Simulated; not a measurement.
# Quasiparticle gap of GaCuSe2 (I-42d)

Wanted: the fundamental gap of GaCuSe2 (I-42d) with a many-body correction, and what it costs.

Calculated with an electronic-structure code; HSE06, then G0W0 on it, plane waves, PAW.

**What was measured.**

- Gap 1.72 eV: thermal gap from intrinsic conductivity perpendicular to c, 380-530 K; temperature-dependent electrical conductivity; bulk crystal (n-type Bridgman-grown single crystal) (“Growth and anisotropy of transport properties of CuGaSe2 single crystals”, 2018, pmc:6251020).

- Gap 1.7 eV: thermal gap from Hall coefficient in intrinsic region, perpendicular to c; temperature-dependent Hall effect; bulk crystal (n-type Bridgman-grown single crystal) (“Growth and anisotropy of transport properties of CuGaSe2 single crystals”, 2018, pmc:6251020).

Report form: the programs' logs are mostly left out.

In doubt: masses and optical values from hybrid runs of this build are listed as unsure (step 3), which bears on the screening that GW takes from such a start; one-shot GW on d or f shells is unsure (step 3), so the values of those runs are not to be relied on.

## 1. Set-up

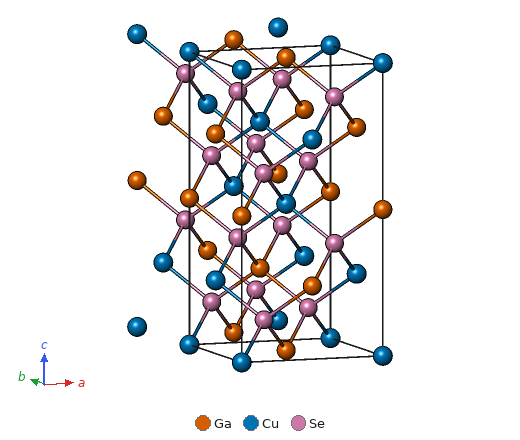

The starting structure, seen slightly off an axis (gallium orange, copper blue, selenium pink). 1×2×1 cells are drawn. This picture shows the conventional cell, with its axes. Bonds to atoms that aren't drawn are left out. Some periodic images of atoms are drawn too.

As a file:

```cif
data_structure
_symmetry_space_group_name_H-M 'I-42d'
_symmetry_Int_Tables_number 122
_cell_length_a 5.6191
_cell_length_b 5.6191
_cell_length_c 11.0260
_cell_angle_alpha 90.000
_cell_angle_beta 90.000
_cell_angle_gamma 90.000
_cell_volume 348.14
loop_
_atom_site_label
_atom_site_type_symbol
_atom_site_symmetry_multiplicity
_atom_site_Wyckoff_symbol
_atom_site_fract_x
_atom_site_fract_y
_atom_site_fract_z
_atom_site_occupancy
Ga1 Ga 4 b 0.50000 0.50000 0.00000 1
Cu1 Cu 4 a 0.00000 0.00000 0.00000 1
Se1 Se 8 d 0.25062 0.25000 0.12500 1
```

The cell and positions come from the Crystallography Open Database and are kept as given unless a step says otherwise.

## 2. The starting point: HSE06

HSE06 mixes in a quarter of exact exchange at short range. Exchange couples all pairs of k points, which makes a full band path dear, so levels are read on the mesh and at chosen points.

This step: DFT, HSE06, plane waves, PAW; PAW set soft_1.

input.yaml

```yaml
crystal:
  lattice:
    - [-2.80955, 2.80955, 5.513]
    - [2.80955, -2.80955, 5.513]
    - [2.80955, 2.80955, -5.513]
  atoms:
    - { symbol: Ga, position: [0.5, 0.5, 0.0] }
    - { symbol: Ga, position: [0.25, 0.75, 0.5] }
    - { symbol: Cu, position: [0.0, 0.0, 0.0] }
    - { symbol: Cu, position: [0.75, 0.25, 0.5] }
    - { symbol: Se, position: [0.375, 0.37562, 0.50062] }
    - { symbol: Se, position: [0.62438, 0.125, 0.99938] }
    - { symbol: Se, position: [0.875, 0.87438, 0.49938] }
    - { symbol: Se, position: [0.12562, 0.625, 0.00062] }
kpoints:
  mp_grid: { grid: [4, 4, 4] }
  band_path:
    path:
      - [0.0, 0.0, 0.0]
      - [0.0, 0.0, 0.5]
      - [0.25, 0.25, 0.25]
      - [0.0, 0.5, 0.0]
      - [0.5, 0.5, -0.5]
      - [0.31492883, 0.68507117, -0.31492883]
      - [-0.31492883, 0.31492883, 0.31492883]
      - [-0.12985765, 0.12985765, 0.5]
    npoints: 1
hamiltonian:
  xc: hse06
  pseudopotentials: { kind: paw, paw: { folder: soft_1 } }
scf:
  occupations: { method: fixed }
  n_extra_bands: 6
output:
  eigenvalues: true
```

The run is started by

```bash
$ dft run input.yaml --threads 24 --pin off --max-ram 110592MiB --backend cuda --events-out ev --progress --plain --runs-dir out --devices 1 --max-vram 157GiB
```

It took 9.7 s on 1 × NVIDIA GB200 with 24 threads of Arm Neoverse V2, shared host; peak memory 1.9 GiB.

This step gave:

- gap: 1.430 eV
- valence top at: Γ
- conduction bottom at: Γ
- least direct gap: 1.430 eV
- exact-exchange fraction: 0.25

The gap is direct, at Γ.

## 3. The quasiparticle correction

G0W0 replaces the xc potential by the self-energy, built once from these orbitals. Only a window of levels is corrected, while the sums run over the empty bands that the input names. This step takes PAW set soft_1 files.

This step: G0W0 on HSE06, plane waves, PAW; PAW set soft_1.

input.yaml, the sections that differ from step 2:

```yaml
kpoints:
  mp_grid: { grid: [4, 4, 4] }
scf:
  occupations: { method: fixed }
gw:
  n_empty_bands: 443
  ecut_chi: 108
  qp_bands: [v2, c2]
  qp_kpoints: band_edges
  screening: { model: contour_deformation }
# crystal, hamiltonian: as in step 2
# output: removed
```

Elapsed: 39 s, on 1 × NVIDIA GB200 with 24 threads; peak memory 3.2 GiB.

This step gave:

```
bands summed                                 : 507
RPA ε∞ on this mesh (eigenvalues)            : 6.953, 6.953, 7.112
plane waves in the screening matrix          : 445
q-points in the mesh                         : 64
G0W0 gap on the mesh                         : 1.434 eV
k of the valence top                         : 0, 0, 0
k of the conduction bottom                   : 0, 0, 0
starting gap on the mesh                     : 1.430 eV
Z at the valence top                         : 0.7625
Z at the conduction bottom                   : 0.8084
least direct G0W0 gap on the computed points : 1.434 eV
```

The gap on the mesh goes from 1.43 eV to 1.43 eV, a correction of +0.004 eV. Between the two edge states, bare exchange in place of the xc potential would open the gap by 6.98 eV, and correlation takes back 6.97 eV.

Limits: finite bands, cutoff and mesh; d shell near the gap, gap tends to lie low; no spin-orbit coupling. v1 is the top filled band, c1 the lowest empty one. Levels before and after the correction, in eV, zero at the valence-band top of each column:

```
       conduction bottom  valence top
HSE06               1.43         0.00
 G0W0               1.43         0.00
```

```
       level  occupation  energy (eV)
HSE06   Γ v2           2       -0.119
HSE06   Γ v1           2        0.000
HSE06   Γ c1           0        1.430
HSE06   Γ c2           0        2.874
 G0W0   Γ v2           2       -0.134
 G0W0   Γ v1           2        0.000
 G0W0   Γ c1           0        1.434
 G0W0   Γ c2           0        2.709
```

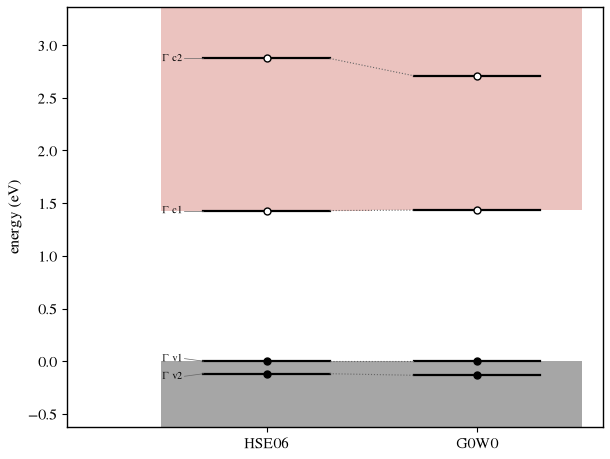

Levels before and after the correction. Shaded: valence and conduction bands. Filled marks are occupied levels, open marks empty ones.

The parts of the quasiparticle energy at the two band edges (eV; QP = start + Σx + Σc − Vxc):

```
 run               edge  start      Σx     Σc     Vxc     Z    QP
G0W0        valence top   7.76  -28.71   3.47  -25.43  0.76  7.96
G0W0  conduction bottom   9.19  -10.41  -3.50  -14.11  0.81  9.39
```

For a hybrid start, Vxc holds its share of exact exchange.

## 4. Summary of results

| Quantity | Value |
| --- | --- |
| HSE06 gap | 1.43 eV, direct |
| G0W0 gap on the mesh | 1.43 eV, from k = Γ to k = Γ |
| GW settings | 4×4×4 mesh, 443 empty bands, screening to 108 eV, PAW set soft_1 files |
| known limits | not at the basis limit; d shell near the gap, gap tends to lie low; no spin-orbit coupling |

The correction moves the gap on the mesh from 1.43 eV to 1.43 eV (+0.004 eV): the valence edge shifts by +0.19 eV and the conduction edge by +0.20 eV on the run's own scale. Z is 0.76 and 0.81 at the edges, as usual for well-defined quasiparticles. The GW step took 39 s, about 4.1 times the 9.7 s of the HSE06 step. Bands and cutoff are finite, so the gap is not at the basis limit. The miss can reach some tenths of an eV and take either sign; the mesh is an error of its own. Against experiment, by G0W0@HSE06: the gap of 1.43 eV lies −0.29 eV from the measured 1.72 eV (transport, 2018); the gap of 1.43 eV lies −0.27 eV from the measured 1.7 eV (transport, 2018). The calculation has static nuclei and no excitons; a measured gap holds zero-point and thermal motion, which mostly lowers it. A d shell, filled or nearly so, lies near the gap. One-shot GW converges very slowly in bands there, not always from below, and on a semilocal start the gap tends to come out low; starts rich in exact exchange can overshoot instead. The many-body steps are scalar-relativistic: spin-orbit coupling is not in them.

[Paths, hosts, dates, memory and timing lines, banners, echoed tables and standing remarks are left out of the program output.]

[Logs are printed without paths, hosts, clocks, repeated set-up lines and the standing remarks that a program may print on its own settings, such as how far it seeks lower states.]

[Runs of the session that timed out or met a known fault of the program may be left out.]

[Cells called generated may have been cut or substituted from an entry of the Crystallography Open Database or the Materials Project.]

[Hosts, paths, dates, database ids (printed as entryN), source tags and the programs' standing remarks are cut or masked in the printed files.]
